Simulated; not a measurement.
# SiN₂H (quartet): one geometry, many settings

What do other methods and options give for SiN₂H (quartet) at this geometry, and how long do they take?

Method: the settings change from run to run; program: unnamed code, Gaussian basis.

16 further runs of the same task are left out: 8 that didn't finish, 8 set aside as unsound or not needed. Runs told in other sessions of the task aren't counted.

**1. What is computed**

The geometry is a PBE0/def2-TZVP stationary point (not a proven minimum) of the parent state, kept for this charge and spin.

4 atoms, charge 0, spin multiplicity 4.

Atoms are counted from 1 here; the program's logs count them from 0.

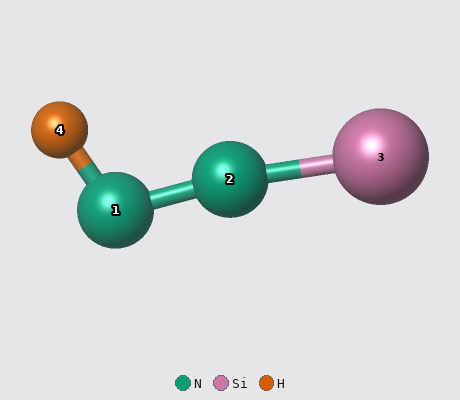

The geometry (nitrogen teal, silicon pink, hydrogen orange); atoms are numbered from 1 in the order of the file.

**2. NEVPT2(9,6)/STO-3G**

Input file in.yaml:

```yaml
crystal:
  periodic: [false, false, false]
  atoms:
    - {symbol: N, position_ang: [0.000005, -0.302572, 0.908543]}
    - {symbol: N, position_ang: [-0.000014, -0.160541, -0.334175]}
    - {symbol: Si, position_ang: [0.000002, -0.160128, -1.936811]}
    - {symbol: H, position_ang: [0.000007, 0.623240, 1.362442]}
basis:
  gaussian: {orbitals: STO-3G}
magnetization: {spin_polarized: false, initial_magnetization: 3}
correlation: {method: sc_nevpt2, electrons: outside_noble_gas, active_space: {window: {electrons: 9, orbitals: 6}, states: [{multiplicity: 4, weights: [1, 0.5]}]}}
```

The run is started by

```console
> dft run in.yaml --threads 1 --pin off --events-out ev --progress --plain --max-ram 2393MiB
```

What it wrote:

```text
Functional definition: HF
  name "HF"
  cite "Fock, Z. Phys. 61, 126 (1930) doi:10.1007/BF01340294"
  parent pbe
  exchange = exact_x
  correlation = 0
346 factors; integrals over basis functions are off by at most 2.6e-8 eV
mean field evaluation 1: about -10705.9780 eV, gradient 7.2e0 eV
mean field evaluation 2: about -10706.0792 eV, gradient 7.2e0 eV
mean field evaluation 4: about -10706.7002 eV, gradient 1.5e0 eV
mean field evaluation 8: about -10706.8255 eV, gradient 9.0e-2 eV
mean field evaluation 16: about -10706.7891 eV, gradient 4.0e-1 eV
mean field evaluation 32: about -10706.8230 eV, gradient 1.8e-1 eV
mean field -10706.82412214 eV, -393.4685291424 hartree, gradient 1.3e-6 eV, S^2 3.750000; 5 other end points of the search recorded, 0 dependent functions left out
reference -10706.82412214 eV, -393.4685291424 hartree; 16, 13 occupied and 4, 7 virtual orbitals, 346 factors
state -10707.24137759 eV, -393.4838629975 hartree
state -10703.31191295 eV, -393.3394578354 hartree
state -10707.24137759 eV, -393.4838629975 hartree; corrected -10709.52409419 eV, -393.5677512854 hartree
state -10703.31191295 eV, -393.3394578354 hartree; corrected -10705.08980140 eV, -393.4047940309 hartree
WARN: 1 active orbitals are nearly empty or full. The corrections depend on them more than the energy does, and are more stable in an active space without them
Total energy: -10708.04599659 eV, -393.5134322006 hartree
```

Run time: 0.63 s. Hardware: 1 thread of Arm Neoverse V2, shared host.

From the report: 20 determinants; active occupations (of the averaged states) 2.00, 1.98, 1.64, 1.36, 1.02, 1.00. The report marks this result as in doubt.

**3. MP2 on ROHF/cc-pVDZ**

Changes to in.yaml since step 2:

```diff
@@ -8,4 +8,5 @@
 basis:
-  gaussian: {orbitals: STO-3G}
+  gaussian: {orbitals: cc-pVDZ}
 magnetization: {spin_polarized: false, initial_magnetization: 3}
-correlation: {method: sc_nevpt2, electrons: outside_noble_gas, active_space: {window: {electrons: 9, orbitals: 6}, states: [{multiplicity: 4, weights: [1, 0.5]}]}}
+correlation: {method: mp2, electrons: valence}
+accuracy: high
```

Same command.

What it wrote:

```text
Functional definition: HF
  name "HF"
  cite "Fock, Z. Phys. 61, 126 (1930) doi:10.1007/BF01340294"
  parent pbe
  exchange = exact_x
  correlation = 0
1077 factors; integrals over basis functions are off by at most 3.2e-9 eV
mean field evaluation 1: about -10835.5170 eV, gradient 1.4e1 eV
mean field evaluation 2: about -10835.6196 eV, gradient 1.4e1 eV
mean field evaluation 4: about -10836.5072 eV, gradient 4.8e0 eV
mean field evaluation 8: about -10836.6889 eV, gradient 6.0e-1 eV
mean field evaluation 16: about -10836.7094 eV, gradient 1.0e-6 eV
mean field evaluation 32: about -10836.7057 eV, gradient 4.5e-1 eV
mean field evaluation 64: about -10836.2463 eV, gradient 8.8e-1 eV
mean field -10836.70941154 eV, -398.2417254886 hartree, gradient 3.9e-8 eV, S^2 3.750000; 7 other end points of the search recorded, 0 dependent functions left out
mean field evaluation 96: about -10837.1500 eV, gradient 5.5e-2 eV
mean field evaluation 128: about -10837.1459 eV, gradient 1.3e-1 eV
7 core orbitals not correlated: weight in the atoms' cores, before any rotation towards them, 1.000 or more for the frozen orbitals, at most 0.000 for the correlated occupied ones
reference -10836.70941154 eV, -398.2417254886 hartree; 9, 6 occupied and 35, 38 virtual orbitals, 1077 factors
second order -9.60707146 eV of doubles, -0.25956067 eV of singles
Total energy: -10846.57604367 eV, -398.6043175316 hartree
```

Run time: 3 s. Hardware: 1 thread of Arm Neoverse V2, shared host.

**4. CCSD on ROHF/cc-pVDZ**

Changes to in.yaml since step 3:

```diff
@@ -10,3 +10,2 @@
 magnetization: {spin_polarized: false, initial_magnetization: 3}
-correlation: {method: mp2, electrons: valence}
-accuracy: high
+correlation: {method: ccsd, electrons: outside_noble_gas, diis_vectors: 1}
```

Launched as before.

What it wrote:

```text
Functional definition: HF
  name "HF"
  cite "Fock, Z. Phys. 61, 126 (1930) doi:10.1007/BF01340294"
  parent pbe
  exchange = exact_x
  correlation = 0
501 factors; integrals over basis functions are off by at most 1.5e-3 eV
mean field evaluation 1: about -10835.5149 eV, gradient 1.4e1 eV
mean field evaluation 2: about -10835.6197 eV, gradient 1.4e1 eV
mean field evaluation 4: about -10836.5060 eV, gradient 4.8e0 eV
mean field evaluation 8: about -10836.6892 eV, gradient 6.0e-1 eV
mean field evaluation 16: about -10836.7093 eV, gradient 2.8e-6 eV
mean field evaluation 32: about -10836.6620 eV, gradient 7.0e-1 eV
mean field evaluation 64: about -10835.1377 eV, gradient 3.4e-3 eV
mean field evaluation 96: about -10831.7818 eV, gradient 7.5e-1 eV
mean field evaluation 128: about -10830.4932 eV, gradient 7.7e0 eV
mean field evaluation 160: about -10834.2169 eV, gradient 7.4e0 eV
mean field evaluation 192: about -10833.5133 eV, gradient 6.1e-1 eV
mean field evaluation 224: about -10834.9268 eV, gradient 1.6e0 eV
mean field evaluation 256: about -10836.2840 eV, gradient 2.6e-4 eV
mean field evaluation 288: about -10831.8215 eV, gradient 2.7e-1 eV
mean field evaluation 320: about -10833.8595 eV, gradient 5.4e-1 eV
mean field evaluation 352: about -10833.5172 eV, gradient 1.0e-3 eV
mean field evaluation 384: about -10836.7090 eV, gradient 1.0e-1 eV
mean field evaluation 416: about -10832.3883 eV, gradient 8.3e0 eV
mean field evaluation 448: about -10833.2126 eV, gradient 7.7e-1 eV
mean field evaluation 480: about -10831.8256 eV, gradient 3.4e-2 eV
mean field evaluation 512: about -10833.8691 eV, gradient 1.1e-1 eV
mean field evaluation 544: about -10833.7412 eV, gradient 5.3e-1 eV
mean field -10836.70929555 eV, -398.2417212262 hartree, gradient 2.8e-6 eV, S^2 3.750000; 11 other end points of the search recorded, 0 dependent functions left out
mean field evaluation 576: about -10836.8195 eV, gradient 2.1e0 eV
determinant -10836.70929555 eV, -398.2417212262 hartree, with singles and doubles -10847.51654242 eV, -398.6388802231 hartree
determinant -10836.28402360 eV, -398.2260927703 hartree, with singles and doubles -10847.03794803 eV, -398.6212922039 hartree
determinant -10835.13771673 eV, -398.1839667695 hartree, with singles and doubles -10845.70113505 eV, -398.5721652330 hartree
determinant -10834.78248298 eV, -398.1709121703 hartree, with singles and doubles -10845.94899182 eV, -398.5812738009 hartree
determinant -10833.86907883 eV, -398.1373451868 hartree, with singles and doubles -10843.72313175 eV, -398.4994749521 hartree
determinant -10833.51717309 eV, -398.1244128892 hartree, with singles and doubles -10843.36782300 eV, -398.4864175964 hartree
determinant -10833.22751711 eV, -398.1137682283 hartree, with singles and doubles -10844.56280260 eV, -398.5303322869 hartree
determinant -10836.70929555 eV, -398.2417212262 hartree, with singles and doubles -10847.51956733 eV, -398.6389913866 hartree
determinant -10836.28402360 eV, -398.2260927703 hartree, with singles and doubles -10847.04127075 eV, -398.6214143113 hartree
7 core orbitals not correlated: weight in the atoms' cores, before any rotation towards them, 1.000 or more for the frozen orbitals, at most 0.000 for the correlated occupied ones
reference -10836.70929555 eV, -398.2417212262 hartree; 9, 6 occupied and 35, 38 virtual orbitals, 501 factors
second order -9.60705357 eV of doubles, -0.25956247 eV of singles
cycle   1  -10.81026946 eV  change    2.3e-6 eV  update   2.2e-6
Total energy: -10847.51956501 eV, -398.6389913014 hartree
```

Run time: 9 s. Hardware: 1 thread of Arm Neoverse V2, shared host.

From the report: correlation -10.8103 eV; T1 0.048; largest double amplitude 0.08.

**5. CCSD(T)/6-31G***

Changes to in.yaml since step 4:

```diff
@@ -8,4 +8,5 @@
 basis:
-  gaussian: {orbitals: cc-pVDZ}
+  gaussian: {orbitals: "6-31G*"}
 magnetization: {spin_polarized: false, initial_magnetization: 3}
-correlation: {method: ccsd, electrons: outside_noble_gas, diis_vectors: 1}
+hamiltonian: {xc: {name: PBE0}}
+correlation: {method: ccsd_t, electrons: valence}
```

The command is unchanged.

What it wrote:

```text
Functional definition: PBE0
  name "PBE0"
  cite "Adamo & Barone, J. Chem. Phys. 110, 6158 (1999) doi:10.1063/1.478522"
  cite "Perdew, Burke & Ernzerhof, Phys. Rev. Lett. 77, 3865 (1996) doi:10.1103/PhysRevLett.77.3865"
  parent pbe
  parameter a = 0.25
  parameter kappa = 0.804
  parameter beta = 0.06672455060314922
  exchange = (1 - a)*pbe_x(kappa = kappa, mu = beta*pi^2/3) + a*exact_x
  correlation = pbe_c(beta = beta)
473 factors; integrals over basis functions are off by at most 9.4e-4 eV
mean field evaluation 1: about -10859.1883 eV, gradient 2.8e1 eV
mean field evaluation 2: about -10859.2048 eV, gradient 2.8e1 eV
mean field evaluation 4: about -10860.9395 eV, gradient 8.5e0 eV
mean field evaluation 8: about -10861.1140 eV, gradient 2.1e-1 eV
mean field evaluation 16: about -10861.1144 eV, gradient 6.1e-5 eV
mean field -10861.11437377 eV, -399.1385913083 hartree, gradient 3.5e-6 eV, S^2 3.750000; 2 other end points of the search recorded, 0 dependent functions left out
mean field evaluation 32: about -10836.4422 eV, gradient 6.9e-1 eV
mean field evaluation 64: about -10830.9603 eV, gradient 1.9e1 eV
7 core orbitals not correlated: weight in the atoms' cores, before any rotation towards them, 1.000 or more for the frozen orbitals, at most 0.000 for the correlated occupied ones
reference -10835.54641132 eV, -398.1989860187 hartree; 9, 6 occupied and 35, 38 virtual orbitals, 473 factors
second order -10.40280285 eV of doubles, -0.47547102 eV of singles
cycle   1  -10.49140871 eV  change    3.9e-1 eV  update   1.0e-1
cycle   2  -10.87855254 eV  change   -3.9e-1 eV  update   3.6e-2
cycle   3  -10.97572449 eV  change   -9.7e-2 eV  update   1.3e-2
cycle   4  -10.97732196 eV  change   -1.6e-3 eV  update   4.3e-3
cycle   5  -10.97761572 eV  change   -2.9e-4 eV  update   2.1e-3
cycle   6  -10.97745481 eV  change    1.6e-4 eV  update   8.9e-4
cycle   7  -10.97736808 eV  change    8.7e-5 eV  update   3.7e-4
cycle   8  -10.97739705 eV  change   -2.9e-5 eV  update   1.4e-4
cycle   9  -10.97737452 eV  change    2.3e-5 eV  update   4.9e-5
cycle  10  -10.97735140 eV  change    2.3e-5 eV  update   2.3e-5
cycle  11  -10.97735943 eV  change   -8.0e-6 eV  update   1.1e-5
perturbative correction -0.41998486 eV, -0.0154341589 hartree
Total energy: -10846.94375561 eV, -398.6178306962 hartree
```

Wall time 3.8 s (1 thread of Arm Neoverse V2, shared host).

From the report: correlation -11.3973 eV; T1 0.018; largest double amplitude 0.07. The orbitals are Kohn-Sham ones, so correlation energy and T1 don't compare with those on Hartree-Fock orbitals.

**6. CCSD(T) on ROHF/def2-SVP**

Changes to in.yaml since step 5:

```diff
@@ -8,5 +8,4 @@
 basis:
-  gaussian: {orbitals: "6-31G*"}
+  gaussian: {orbitals: def2-SVP}
 magnetization: {spin_polarized: false, initial_magnetization: 3}
-hamiltonian: {xc: {name: PBE0}}
 correlation: {method: ccsd_t, electrons: valence}
```

Same command.

What it wrote:

```text
Functional definition: HF
  name "HF"
  cite "Fock, Z. Phys. 61, 126 (1930) doi:10.1007/BF01340294"
  parent pbe
  exchange = exact_x
  correlation = 0
503 factors; integrals over basis functions are off by at most 1.3e-3 eV
mean field evaluation 1: about -10830.5670 eV, gradient 1.3e1 eV
mean field evaluation 2: about -10830.5699 eV, gradient 1.3e1 eV
mean field evaluation 4: about -10831.4469 eV, gradient 4.6e0 eV
mean field evaluation 8: about -10831.6369 eV, gradient 2.6e-1 eV
mean field evaluation 16: about -10831.4440 eV, gradient 4.6e0 eV
mean field evaluation 32: about -10829.2981 eV, gradient 1.3e0 eV
mean field evaluation 64: about -10826.7969 eV, gradient 6.1e-1 eV
mean field evaluation 96: about -10831.1096 eV, gradient 6.3e0 eV
mean field evaluation 128: about -10828.7819 eV, gradient 4.0e-3 eV
mean field evaluation 160: about -10829.3949 eV, gradient 3.5e0 eV
mean field evaluation 192: about -10831.2228 eV, gradient 2.1e-4 eV
mean field evaluation 224: about -10826.3018 eV, gradient 3.2e-1 eV
mean field evaluation 256: about -10826.8392 eV, gradient 3.6e-3 eV
mean field evaluation 288: about -10828.7819 eV, gradient 7.5e-3 eV
mean field evaluation 320: about -10831.6372 eV, gradient 9.1e-2 eV
mean field evaluation 352: about -10825.6661 eV, gradient 1.7e0 eV
mean field evaluation 384: about -10828.1807 eV, gradient 5.8e-1 eV
mean field evaluation 416: about -10826.8392 eV, gradient 3.3e-3 eV
mean field evaluation 448: about -10826.0555 eV, gradient 1.6e1 eV
mean field evaluation 480: about -10829.6156 eV, gradient 4.9e0 eV
mean field -10831.63725937 eV, -398.0553273345 hartree, gradient 2.3e-6 eV, S^2 3.750000; 11 other end points of the search recorded, 0 dependent functions left out
mean field evaluation 512: about -10832.0643 eV, gradient 2.7e-4 eV
mean field evaluation 544: about -10831.6382 eV, gradient 1.6e-4 eV
determinant -10831.63725937 eV, -398.0553273345 hartree, with singles and doubles -10842.35099215 eV, -398.4490497522 hartree
determinant -10831.22278136 eV, -398.0400955486 hartree, with singles and doubles -10841.89175022 eV, -398.4321729223 hartree
determinant -10830.10549313 eV, -397.9990359632 hartree, with singles and doubles -10840.59221865 eV, -398.3844160181 hartree
determinant -10829.72021874 eV, -397.9848773906 hartree, with singles and doubles -10840.84962199 eV, -398.3938754164 hartree
determinant -10828.78189008 eV, -397.9503944483 hartree, with singles and doubles -10838.54676869 eV, -398.3092471186 hartree
determinant -10828.43502310 eV, -397.9376473221 hartree, with singles and doubles -10838.19196358 eV, -398.2962082711 hartree
determinant -10828.19609772 eV, -397.9288669763 hartree, with singles and doubles -10839.45712733 eV, -398.3427021816 hartree
determinant -10831.63725937 eV, -398.0553273345 hartree, with singles and doubles -10842.35404576 eV, -398.4491619703 hartree
determinant -10831.22278136 eV, -398.0400955486 hartree, with singles and doubles -10841.89505249 eV, -398.4322942787 hartree
7 core orbitals not correlated: weight in the atoms' cores, before any rotation towards them, 1.000 or more for the frozen orbitals, at most 0.000 for the correlated occupied ones
reference -10831.63725937 eV, -398.0553273345 hartree; 9, 6 occupied and 35, 38 virtual orbitals, 503 factors
second order -9.52787301 eV of doubles, -0.25373378 eV of singles
cycle   1  -10.71678413 eV  change    2.3e-6 eV  update   2.0e-6
perturbative correction -0.37665213 eV, -0.0138417103 hartree
Total energy: -10842.73069563 eV, -398.4630035976 hartree
```

Run time: 12 s. Hardware: 1 thread of Arm Neoverse V2, shared host.

From the report: correlation -11.0934 eV; T1 0.047; largest double amplitude 0.08.

**7. BCCD(T) on UHF/STO-3G**

Changes to in.yaml since step 6:

```diff
@@ -8,4 +8,5 @@
 basis:
-  gaussian: {orbitals: def2-SVP}
-magnetization: {spin_polarized: false, initial_magnetization: 3}
-correlation: {method: ccsd_t, electrons: valence}
+  gaussian: {orbitals: STO-3G}
+magnetization: {spin_polarized: true, initial_magnetization: 3}
+correlation: {method: bccd_t, electrons: valence}
+accuracy: high
```

Launched as before.

What it wrote:

```text
Functional definition: HF
  name "HF"
  cite "Fock, Z. Phys. 61, 126 (1930) doi:10.1007/BF01340294"
  parent pbe
  exchange = exact_x
  correlation = 0
348 factors; integrals over basis functions are off by at most 1.2e-8 eV
mean field evaluation 1: about -10706.1340 eV, gradient 6.2e0 eV
mean field evaluation 2: about -10706.2453 eV, gradient 6.2e0 eV
mean field evaluation 4: about -10706.7955 eV, gradient 1.5e0 eV
mean field evaluation 8: about -10706.9420 eV, gradient 9.4e-2 eV
mean field evaluation 16: about -10706.9411 eV, gradient 2.8e-8 eV
mean field evaluation 32: about -10706.4544 eV, gradient 8.9e-3 eV
mean field evaluation 64: about -10703.8372 eV, gradient 1.5e-2 eV
mean field evaluation 96: about -10699.4537 eV, gradient 7.8e0 eV
mean field evaluation 128: about -10703.8374 eV, gradient 2.7e-1 eV
mean field evaluation 160: about -10704.5915 eV, gradient 1.6e0 eV
mean field evaluation 192: about -10706.9407 eV, gradient 5.4e-2 eV
mean field evaluation 224: about -10701.7283 eV, gradient 5.8e-1 eV
mean field evaluation 256: about -10704.5627 eV, gradient 6.9e-2 eV
mean field -10706.94107718 eV, -393.4728271609 hartree, gradient 2.8e-8 eV, S^2 3.765459; 9 other end points of the search recorded, 0 dependent functions left out
determinant -10706.94107718 eV, -393.4728271609 hartree, with singles and doubles -10710.44940608 eV, -393.6017558699 hartree
determinant -10706.45442445 eV, -393.4549430032 hartree, with singles and doubles -10709.85329246 eV, -393.5798490987 hartree
determinant -10704.78415136 eV, -393.3935615992 hartree, with singles and doubles -10708.46850055 eV, -393.5289589346 hartree
determinant -10704.56267174 eV, -393.3854223733 hartree, with singles and doubles -10708.31575046 eV, -393.5233454724 hartree
determinant -10703.82943194 eV, -393.3584763075 hartree, with singles and doubles -10706.33130950 eV, -393.4504186122 hartree
determinant -10703.45458977 eV, -393.3447011120 hartree, with singles and doubles -10705.92787044 eV, -393.4355925001 hartree
7 core orbitals not correlated: weight in the atoms' cores, before any rotation towards them, 1.000 or more for the frozen orbitals, at most 0.000 for the correlated occupied ones
reference -10706.94107718 eV, -393.4728271609 hartree; 9, 6 occupied and 4, 7 virtual orbitals, 348 factors
second order -2.53411938 eV of doubles, -0.00000000 eV of singles
cycle   1  -3.49001582 eV  change    1.8e-2 eV  update   2.3e-2
cycle   2  -3.47910325 eV  change    1.1e-2 eV  update   7.3e-3
cycle   3  -3.47010781 eV  change    9.0e-3 eV  update   4.2e-3
cycle   4  -3.46838662 eV  change    1.7e-3 eV  update   2.2e-3
cycle   5  -3.46855711 eV  change   -1.7e-4 eV  update   9.8e-4
cycle   6  -3.46885161 eV  change   -2.9e-4 eV  update   4.7e-4
cycle   7  -3.46884784 eV  change    3.8e-6 eV  update   2.8e-4
cycle   8  -3.46881380 eV  change    3.4e-5 eV  update   1.6e-4
cycle   9  -3.46877144 eV  change    4.2e-5 eV  update   8.9e-5
cycle  10  -3.46875452 eV  change    1.7e-5 eV  update   3.7e-5
cycle  11  -3.46875378 eV  change    7.4e-7 eV  update   1.4e-5
cycle  12  -3.46875884 eV  change   -5.1e-6 eV  update   7.0e-6
cycle  13  -3.46876275 eV  change   -3.9e-6 eV  update   4.1e-6
cycle  14  -3.46876452 eV  change   -1.8e-6 eV  update   2.3e-6
cycle  15  -3.46876516 eV  change   -6.4e-7 eV  update   1.1e-6
cycle  16  -3.46876547 eV  change   -3.1e-7 eV  update   4.3e-7
cycle  17  -3.46876564 eV  change   -1.7e-7 eV  update   1.6e-7
cycle  18  -3.46876561 eV  change    2.9e-8 eV  update   7.2e-8
cycle  19  -3.46876558 eV  change    3.4e-8 eV  update   4.3e-8
cycle  20  -3.46876520 eV  change    3.8e-7 eV  update   1.3e-7
cycle  21  -3.46876517 eV  change    3.0e-8 eV  update   6.3e-8
cycle  22  -3.46876515 eV  change    1.5e-8 eV  update   2.7e-8
cycle  23  -3.46876516 eV  change   -5.1e-9 eV  update   1.3e-8
cycle  24  -3.46876516 eV  change   -2.0e-9 eV  update   6.6e-9
cycle  25  -3.46876516 eV  change   -1.4e-9 eV  update   4.3e-9
cycle  26  -3.46876516 eV  change   -1.2e-9 eV  update   3.0e-9
cycle  27  -3.46876516 eV  change  -6.1e-10 eV  update   2.1e-9
cycle  28  -3.46876516 eV  change   2.6e-10 eV  update   1.8e-9
perturbative correction -0.10294095 eV, -0.0037830102 hartree
Total energy: -10710.51278329 eV, -393.6040849397 hartree
```

Run time: 0.75 s. Hardware: 1 thread of Arm Neoverse V2, shared host.

From the report: ⟨S²⟩ of the determinant 3.765 (pure quartet: 3.75); correlation -3.5717 eV; largest double amplitude 0.08.

(Continued in part 2 of 2.)
